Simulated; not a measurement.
# C (Fd-3m): B_i (void), q = −1

Wanted: the geometry of B_i (void) at charge −1 in C (Fd-3m), and the states that it brings. We take a cell of 128 host atoms with 1 B put in.

Method: plane-wave PAW DFT, PBEsol; relaxation and single points of a defect supercell at fixed charge in a uniform background.

### 1. Set-up

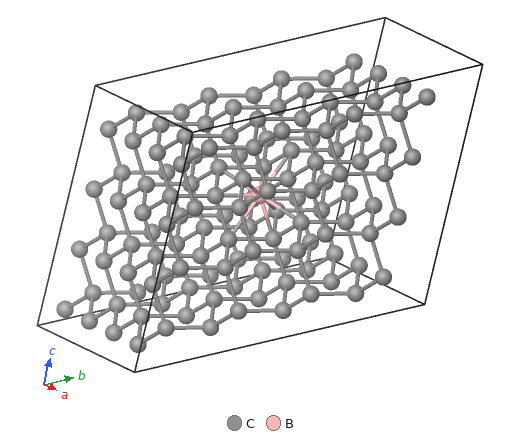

Start, viewed slightly off an axis; carbon grey, boron pink.

The cell holds 129 atoms: 128 C and 1 B. Its edges and angles: a = 10.052 Å, b = 10.052 Å, c = 10.052 Å, α = 60.0°, β = 60.0°, γ = 60.0°. It derives from C (space group Fd-3m). Nearest the centre at fractional (0.188, 0.688, 0.688): B129 at 0.00 Å, C61 at 1.54 Å, C55 at 1.54 Å, C31 at 1.54 Å, C63 at 1.54 Å, C54 at 1.78 Å, C56 at 1.78 Å, C62 at 1.78 Å. The cell carries charge −1.

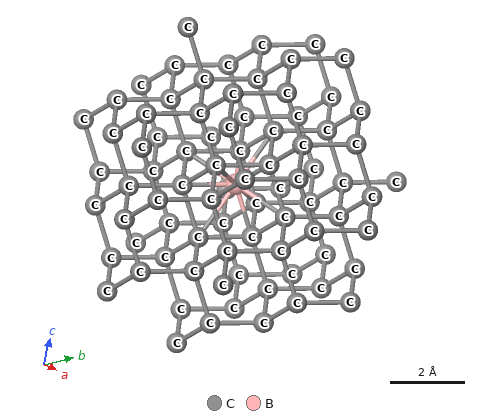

The atoms within 5 Å of the centre.

Screening for the image-charge correction: ε∞ = 5.87, ε0 = 5.87, from a response run on this crystal (DFPT, PBEsol) at that run's own cell.

The cell's shortest repeat is 10.1 Å.

### 2. Relaxing the atoms, PBEsol

Random displacements of about 0.05 Å break the site symmetry at the start, so that the relaxation can reach a distorted minimum if there is one. Forces are taken at one point at (¼, ¼, ¼). The cell holds 1 electron more than the neutral one, with a uniform background that keeps it neutral on the whole.

The input, qm1.relax/input.yaml:

```yaml
crystal:
  lattice:
    - [0.0, 1.77688093, 1.77688093]
    - [1.77688093, 0.0, 1.77688093]
    - [1.77688093, 1.77688093, 0.0]
  atoms:
    - { symbol: C, position: [0.0, 0.0, 0.0] }
    - { symbol: C, position: [0.25, 0.25, 0.25] }
  supercell: [4, 4, 4]
  defects: [{ interstitial: { symbol: B, position: [0.1875, 0.6875, 0.6875] } }]
total_charge: -1
basis:
  ecutwfc: 420
  xc_grid: 2
hamiltonian:
  xc: pbesol
  pseudopotentials: { kind: paw, paw: { folder: soft_1 }, xc_functional: pbe }
kpoints:
  mp_grid: { grid: [1, 1, 1], shift: [0.25, 0.25, 0.25] }
scf:
  occupations: { method: fixed }
  max_iter: 60
output:
  forces: true
  charged_corrections: { epsilon: 5.87, static_epsilon: 5.87 }
relax:
  f_tol: 0.02
  max_steps: 80
  random_displacement: { amplitude: 0.05, seed: 9365 }
checkpoint:
  write: "../qm1.relax.run"
  compress: false
  write_wavefunctions: true
  write_every: 100000
```

On the command line:

```
$ dft run input.yaml --threads 4 --pin off --max-ram 7536MiB --backend cpu --events-out ev --progress --plain --runs-dir out
```

Numbers of over 12 decimals in the logs are rounded to 6 here.

Log:

```text
[... repeated set-up lines and file paths are left out, and long positions are rounded to six places ...]
Engine: dft, aarch64-unknown-linux-gnu
Pseudopotentials: kind: paw
Pseudopotential: C, paw, valence charge 4, recommended cutoff 420 eV (normal), soft_1/C.paw
Pseudopotential: B, paw, valence charge 3, recommended cutoff 420 eV (normal), soft_1/B.paw
Functional definition: PBEsol
  exchange = pbesol_x
  correlation = pbesol_c
Crystal: 129 atoms, lattice volume = 718.100 Å³
Basis set: ecut = 420 eV, 14163 PW (Γ), exchange–correlation on 144×144×144 points (8 copies of the dense FFT grid, shifted against one another)
Bands: 387, of which v1, the nominal top of the filled ones, is band 258 counted from 1 (257 counted from 0)
Symmetry: 1 space group operations
k-points: 1
Non-local potential: C, projectors of the file, l = 0: 2, l = 1: 2, l = 2: 1
Non-local potential: B, projectors of the file, l = 0: 2, l = 1: 2, l = 2: 1
PAW form: soft (Blöchl's): semilocal exchange-correlation on the pseudo side does not see the compensation charge
PAW frozen core: C, regenerated for the run's functional, and the local potential with it (the file was generated under x = pbe(κ = 0.804, μ = 0.219515), c = pbe(β = 0.066725))
PAW frozen core: B, regenerated for the run's functional, and the local potential with it (the file was generated under x = pbe(κ = 0.804, μ = 0.219515), c = pbe(β = 0.066725))
PAW one-centre angular grid: C, 110 points (default); XC on 64 Gauss nodes
PAW one-centre angular grid: B, 110 points (default); XC on 64 Gauss nodes
Initial density: superposition of atomic densities (chi_scale 0.1, normalization cell, long waves kept (reshape's long-wave potential 0.12 eV rms))
Initial wavefunctions: pseudopotential atomic-orbital guess
Functional: x = pbesol(κ = 0.804, μ = 0.123457), c = pbesol(β = 0.046)
SCF iter   1: F=—  HF=-31716.981390 eV  |F-HF|=—  |Δ(HF+E_count)|=         —  Δρ=1.40e-1  dr2=1.02e2  ethr=3.10e-3  ⟨swp⟩=4.0  Hψ=1313  notcnv=0  defer=124
preconditioner: auto → Resta (q_TF=auto, 2.582 Å⁻¹)  ε∞=4.3  [insulator: Δε(μ)=0.225 eV  Ē_g=17.222 eV  n_scr=180 (ndim 8)  ℏωp=31.5 eV  f_vac=0.000  ε∞_Penn≈4.3]
SCF iter   2: F=—  HF=-31689.674439 eV  |F-HF|=—  |Δ(HF+E_count)|=    2.73e1  Δρ=7.56e-2  dr2=3.00e1  ethr=3.10e-3  ⟨swp⟩=3.0  Hψ=663  notcnv=0  defer=124
SCF iter   3: F=—  HF=-31679.123819 eV  |F-HF|=—  |Δ(HF+E_count)|=    1.06e1  Δρ=1.96e-2  dr2=6.37e0  ethr=3.10e-3  ⟨swp⟩=3.0  Hψ=537  notcnv=0  defer=124
SCF iter   4: F=—  HF=-31678.209060 eV  |F-HF|=—  |Δ(HF+E_count)|=   9.15e-1  Δρ=5.44e-3  dr2=1.20e-1  ethr=1.23e-3  ⟨swp⟩=3.0  Hψ=404  notcnv=0  defer=127
SCF iter   5: F=—  HF=-31678.272961 eV  |F-HF|=—  |Δ(HF+E_count)|=   6.39e-2  Δρ=2.33e-3  dr2=5.52e-2  ethr=2.33e-5  ⟨swp⟩=3.0  Hψ=453  notcnv=0  defer=127
SCF iter   6: F=—  HF=-31678.275672 eV  |F-HF|=—  |Δ(HF+E_count)|=   2.71e-3  Δρ=7.50e-4  dr2=6.55e-3  ethr=1.07e-5  ⟨swp⟩=3.0  Hψ=404  notcnv=0  defer=127
SCF iter   7: F=—  HF=-31678.274786 eV  |F-HF|=—  |Δ(HF+E_count)|=   8.86e-4  Δρ=2.07e-4  dr2=3.13e-4  ethr=1.27e-6  ⟨swp⟩=2.0  Hψ=389  notcnv=0  defer=127
SCF iter   8: F=—  HF=-31678.274872 eV  |F-HF|=—  |Δ(HF+E_count)|=   8.57e-5  Δρ=8.54e-5  dr2=5.56e-5  ethr=6.07e-8  ⟨swp⟩=3.0  Hψ=522  notcnv=0  defer=127
SCF iter   9: F=-31678.274881 eV  HF=-31678.274883 eV  |F-HF|=2.13e-6  |Δ(HF+E_count)|=   1.12e-5  Δρ=2.42e-5  dr2=4.80e-6  ethr=1.94e-9  ⟨swp⟩=4.0  Hψ=954  notcnv=0
SCF 1 converged in 9 iterations: F = -31678.274881 eV  dr2 = 4.80e-6
  greatest PAW one-centre occupation: 0.664 electrons in one spin orbital (limit 2), on the C atom at site 30 (counted from 0), in its partial waves of l = 0
relax step   1: F+E_penalty+E_count = -31678.27488072 eV  Δ(F+E_penalty+E_count) = +0.000e0 eV  max|allowed force component| = 4.715e0 eV/Å  Δτ_max = 0.0000 Å  (9 SCF iters, dr2 threshold 1.00e-5 eV, accepted)
[... the SCF cycles and remarks between the steps are left out from here to the last step ...]
relax step   2: F+E_penalty+E_count = -31684.80529927 eV  Δ(F+E_penalty+E_count) = -6.530e0 eV  max|allowed force component| = 3.686e0 eV/Å  Δτ_max = 0.0729 Å  (6 SCF iters, dr2 threshold 1.00e-4 eV, accepted)
relax step   3: F+E_penalty+E_count = -31688.04817740 eV  Δ(F+E_penalty+E_count) = -3.243e0 eV  max|allowed force component| = 4.813e0 eV/Å  Δτ_max = 0.2000 Å  (6 SCF iters, dr2 threshold 1.00e-4 eV, accepted)
relax step   4: F+E_penalty+E_count = -31689.91423355 eV  Δ(F+E_penalty+E_count) = -1.866e0 eV  max|allowed force component| = 4.089e0 eV/Å  Δτ_max = 0.1950 Å  (6 SCF iters, dr2 threshold 1.00e-4 eV, accepted)
relax step   5: F+E_penalty+E_count = -31691.85527054 eV  Δ(F+E_penalty+E_count) = -1.941e0 eV  max|allowed force component| = 4.817e0 eV/Å  Δτ_max = 0.1959 Å  (6 SCF iters, dr2 threshold 1.00e-4 eV, accepted)
relax step   6: F+E_penalty+E_count = -31693.72830316 eV  Δ(F+E_penalty+E_count) = -1.873e0 eV  max|allowed force component| = 1.688e0 eV/Å  Δτ_max = 0.2000 Å  (5 SCF iters, dr2 threshold 1.00e-4 eV, accepted)
relax step   7: F+E_penalty+E_count = -31693.84428189 eV  Δ(F+E_penalty+E_count) = -1.160e-1 eV  max|allowed force component| = 5.173e-1 eV/Å  Δτ_max = 0.0653 Å  (5 SCF iters, dr2 threshold 1.00e-4 eV, accepted)
relax step   8: F+E_penalty+E_count = -31693.85385413 eV  Δ(F+E_penalty+E_count) = -9.572e-3 eV  max|allowed force component| = 3.012e-1 eV/Å  Δτ_max = 0.0323 Å  (4 SCF iters, dr2 threshold 2.51e-5 eV, accepted)
relax step   9: F+E_penalty+E_count = -31693.85376984 eV  Δ(F+E_penalty+E_count) = +8.428e-5 eV  max|allowed force component| = 3.942e-1 eV/Å  Δτ_max = 0.0288 Å  (4 SCF iters, dr2 threshold 8.52e-6 eV, rejected (line search))
relax step  10: F+E_penalty+E_count = -31693.85385503 eV  Δ(F+E_penalty+E_count) = -9.000e-7 eV  max|allowed force component| = 3.009e-1 eV/Å  Δτ_max = 0.0000 Å  (6 SCF iters, accepted)
relax step  11: F+E_penalty+E_count = -31693.85376581 eV  Δ(F+E_penalty+E_count) = +8.922e-5 eV  max|allowed force component| = 3.945e-1 eV/Å  Δτ_max = 0.0288 Å  (4 SCF iters, dr2 threshold 3.07e-5 eV, rejected (line search))
relax step  12: F+E_penalty+E_count = -31693.86479460 eV  Δ(F+E_penalty+E_count) = -1.094e-2 eV  max|allowed force component| = 2.114e-1 eV/Å  Δτ_max = 0.0141 Å  (6 SCF iters, accepted)
relax step  13: F+E_penalty+E_count = -31693.86516683 eV  Δ(F+E_penalty+E_count) = -3.722e-4 eV  max|allowed force component| = 1.696e-1 eV/Å  Δτ_max = 0.0079 Å  (4 SCF iters, dr2 threshold 2.21e-5 eV, accepted)
relax step  14: F+E_penalty+E_count = -31693.86466437 eV  Δ(F+E_penalty+E_count) = +5.025e-4 eV  max|allowed force component| = 1.033e-1 eV/Å  Δτ_max = 0.0065 Å  (4 SCF iters, dr2 threshold 1.42e-5 eV, rejected (line search))
SCF iter   1: F=—  HF=-31693.866728 eV  |F-HF|=—  |Δ(HF+E_count)|=         —  Δρ=4.01e-4  dr2=8.42e-4  ethr=2.11e-6  ⟨swp⟩=5.0  Hψ=722  notcnv=0  defer=127
SCF iter   2: F=—  HF=-31693.866498 eV  |F-HF|=—  |Δ(HF+E_count)|=   2.31e-4  Δρ=1.88e-4  dr2=1.48e-4  ethr=1.63e-7  ⟨swp⟩=2.0  Hψ=417  notcnv=0  defer=121
SCF iter   3: F=—  HF=-31693.866438 eV  |F-HF|=—  |Δ(HF+E_count)|=   6.00e-5  Δρ=3.22e-5  dr2=4.87e-6  ethr=2.87e-8  ⟨swp⟩=3.0  Hψ=515  notcnv=0  defer=120
SCF iter   4: F=—  HF=-31693.865732 eV  |F-HF|=—  |Δ(HF+E_count)|=   7.06e-4  Δρ=6.69e-6  dr2=1.68e-7  ethr=9.43e-10  ⟨swp⟩=3.0  Hψ=514  notcnv=0  defer=120
SCF iter   5: F=-31693.865732 eV  HF=-31693.865732 eV  |F-HF|=3.09e-9  |Δ(HF+E_count)|=   9.54e-9  Δρ=1.54e-6  dr2=1.12e-8  ethr=1.94e-11  ⟨swp⟩=4.0  Hψ=929  notcnv=0
SCF 15 converged in 5 iterations: F = -31693.865732 eV  dr2 = 1.12e-8
relax step  15: F+E_penalty+E_count = -31693.86573161 eV  Δ(F+E_penalty+E_count) = -5.648e-4 eV  max|allowed force component| = 8.966e-3 eV/Å  Δτ_max = 0.0032 Å  (5 SCF iters, accepted)
NSCF: frozen V_eff on 1 k-points
the band table was solved once a step of the walk had ended and its energy, with any forces and stress, was formed, with the checks that follow a solve (1825 applications of the Hamiltonian). They found nothing against the state; [...]
SCF converged after 5 iterations
Free energy (F): -31693.865732 eV
Harris-Foulkes:  -31693.865732 eV  (|F-HF|=3.09e-9)
Internal energy: -31693.865732 eV  (E = F + TS)
E sigma→0 (E₀):  -31693.865732 eV
Fermi energy:    15.853511 eV
--- Per-component energies (eV) ---
  E_band       = 2366.310903
  E_kinetic    = 11665.709205
  E_local      = -7032.325940  (includes V_loc(G=0)·N_el)
  E_nonlocal   = 2958.334146
  E_hartree    = 1692.057227
  E_xc         = -6133.361326
  E_vxc        = -7598.343048  (∫ρ·V_xc dr)
  E_paw        = -12380.644553  (= ΣΔE_a)
  E_vpaw       = -1011.180562  (= ΣTr[D̂ρ^β])
  E_aug_tail   = 0.002611  (compensation charges beyond the density's cutoff)
  E_ewald      = -22466.352674
  E_core_change = 2.715573  (= ΣΔE_core)
  E_smearing   = -0.000000  (= −TS)
  E_closure    = 0.000000  (closes the sum)
  E_deformation_potential = -21.997473  (in the stress; not in F)
  Σ components = -31693.865732   (vs F -31693.865732, Δ=0.00e0)
--- Forces (eV/Å), atoms counted from 1 ---
  atom   1  C     -0.00135738    -0.00011375     0.00020817
  atom   2  C     -0.00012092    -0.00025077    -0.00012620
  [... 27 atoms left out ...]
  atom  30  C     -0.00167860    -0.00008354     0.00089195
  atom  31  C     -0.00072250    -0.00068388     0.00027583
  atom  32  C     -0.00044339     0.00014624     0.00001050
  [... 21 atoms left out ...]
  atom  54  C      0.00421855    -0.00490512    -0.00596964
  atom  55  C     -0.00318295     0.00896620     0.00524084
  atom  56  C     -0.00180952    -0.00003309     0.00196624
  [... 4 atoms left out ...]
  atom  61  C     -0.00523450     0.00348943    -0.00408621
  atom  62  C     -0.00145464    -0.00172267     0.00176952
  atom  63  C     -0.00115487    -0.00137002     0.00057620
  [... 65 atoms left out ...]
  atom 129  B     -0.00686372     0.00109273    -0.00341417
  max |Σ_I F_I| component: 6.44e-6 eV/Å
--- Charged-cell corrections in eV (Makov–Payne, q = -1.000 e, ε = 5.870) ---
  F (periodic)     = -31693.865732  (uncorrected; the corrections below are reported, never added to it)
  E_corr1          = +0.395605  (monopole, q²α_M/2εL)
  F Makov-Payne    = -31693.470127  (F + E_corr1; no measured alignment; for a localised charge, not one spread in a band: unchecked)
  no potential alignment in this run, which stands beside a crystal: run the host's input off dft write-host-input, and read the two finished runs by dft place-levels (neither reads a slab, a wire or a sheet, whose cell leaves a vacuum)
--- Band table (eV) ---
  k-point 0: bands = ["-8.0371", "-7.1686", "-6.6230", "-6.6104", [... 379 left out ...] "24.5193", "24.5274", "24.5519", "24.5682"]
--- Relaxed structure (15 steps of the walk, 12 accepted, 0 SCFs on fresh bases) ---
  F+E_penalty+E_count = -31693.86573161 eV   max|allowed force component| = 8.966e-3 eV/Å
  atoms:
    - { symbol: C, position: [-0.001087, 0.000726, 0.000432] }
    - { symbol: C, position: [0.061459, 0.062465, 0.063728] }
    [... 27 atoms left out ...]
    - { symbol: C, position: [0.053846, 0.822151, 0.565725] }
    - { symbol: C, position: [-0.003468, 0.751189, 0.751344] }
    - { symbol: C, position: [0.062480, 0.815156, 0.812700] }
    [... 21 atoms left out ...]
    - { symbol: C, position: [0.331169, 0.506549, 0.570067] }
    - { symbol: C, position: [0.230202, 0.469856, 0.743401] }
    - { symbol: C, position: [0.327295, 0.584234, 0.797286] }
    [... 4 atoms left out ...]
    - { symbol: C, position: [0.232917, 0.772511, 0.515139] }
    - { symbol: C, position: [0.308974, 0.831427, 0.562325] }
    - { symbol: C, position: [0.251874, 0.765900, 0.750496] }
    [... 65 atoms left out ...]
    - { symbol: B, position: [0.279869, 0.615730, 0.656299] }
```

It took 3.9 min on 4 threads of Arm Neoverse V1, shared host; peak memory 1.9 GiB; 14 min of CPU time.

The steps of the relaxation:

| step | energy less that of the first step (eV) | largest force component (eV/Å) |
| --- | --- | --- |
| 1 | 0.0000 | 4.7155 |
| 2 | -6.5304 | 3.6855 |
| 3 | -9.7733 | 4.8134 |
| 4 | -11.6394 | 4.0888 |
| 5 | -13.5804 | 4.8172 |
| 6 | -15.4534 | 1.6883 |
| 7 | -15.5694 | 0.5173 |
| 8 | -15.5790 | 0.3012 |
| 9 | -15.5789 | 0.3942 |
| 10 | -15.5790 | 0.3009 |
| 11 | -15.5789 | 0.3945 |
| 12 | -15.5899 | 0.2114 |
| 13 | -15.5903 | 0.1696 |
| 14 | -15.5898 | 0.1033 |
| 15 | -15.5909 | 0.0090 |

Relaxation steps 9, 11, 14 were tried and not accepted.

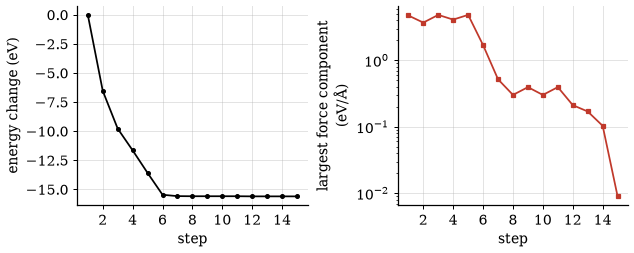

Energy and largest force along the relaxation.

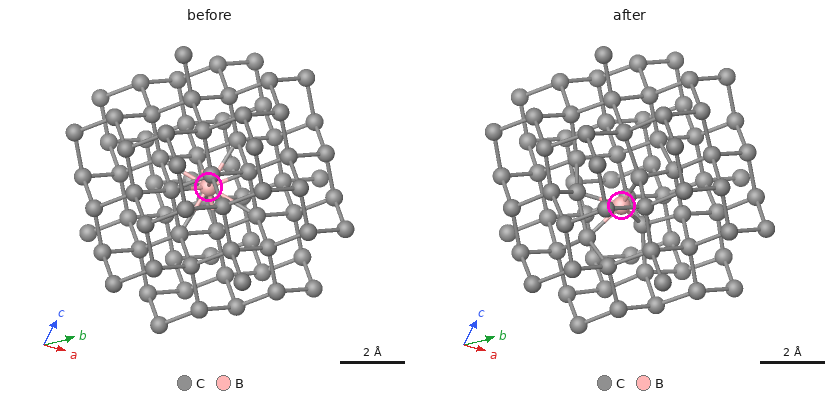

Before and after: the atoms that start within 5 Å of the centre. B129, which moves most, is ringed if it is among them.

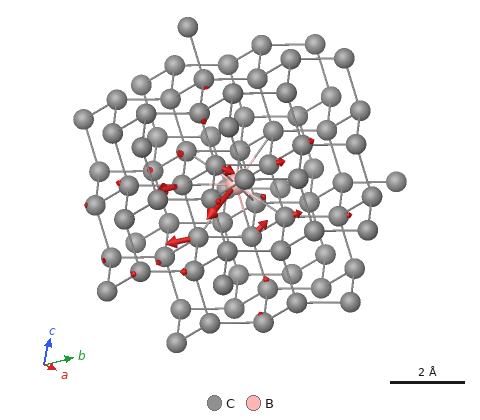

Displacements in the relaxation from the typed sites near the centre, exaggerated, the mean shift taken out; the longest in the cell stands for 0.86 Å.

The atoms that moved most (Å, from the sites as typed, ahead of the random displacement, the mean shift of all atoms taken out):

```csv
atom,dx,dy,dz,length
B129,-0.730,0.436,0.149,0.863
C55,-0.259,-0.186,-0.352,0.476
C54,-0.342,0.188,-0.262,0.470
C61,0.269,-0.013,0.041,0.273
C56,0.048,-0.002,0.262,0.267
C62,0.135,-0.025,0.112,0.177
C63,0.118,0.018,0.129,0.176
C24,-0.057,-0.079,-0.082,0.127
```

The largest force component ends at 0.0090 eV/Å, within the tolerance of 0.02 eV/Å. The energy fell by 15.59 eV, counted from the randomly displaced start.

Neighbours of B129 at the end:

```
atom  distance (Å)
 C54         1.470
 C55         1.475
 C61         1.552
 C56         1.553
 C62         1.997
 C63         1.998
 C24         2.179
 C85         2.189
```

Among the bonds that opened: C54–C61 1.54 to 2.20 Å; C55–C56 1.54 to 2.20 Å.

[end of part 1 of 2]

[Logs are printed without paths, hosts, clocks, repeated set-up lines and the standing remarks that a program may print on its own settings, such as how far it seeks lower states.]

[Hosts, paths, dates, database ids (printed as entryN), source tags and the programs' standing remarks are cut or masked in the printed files.]

[A defect's name tells the site on which it was built; relaxed atoms can leave that site.]

[For some hosts the program warned that the k-mesh of the response run may be too coarse for force constants and the static dielectric constant; such warnings are not shown here.]
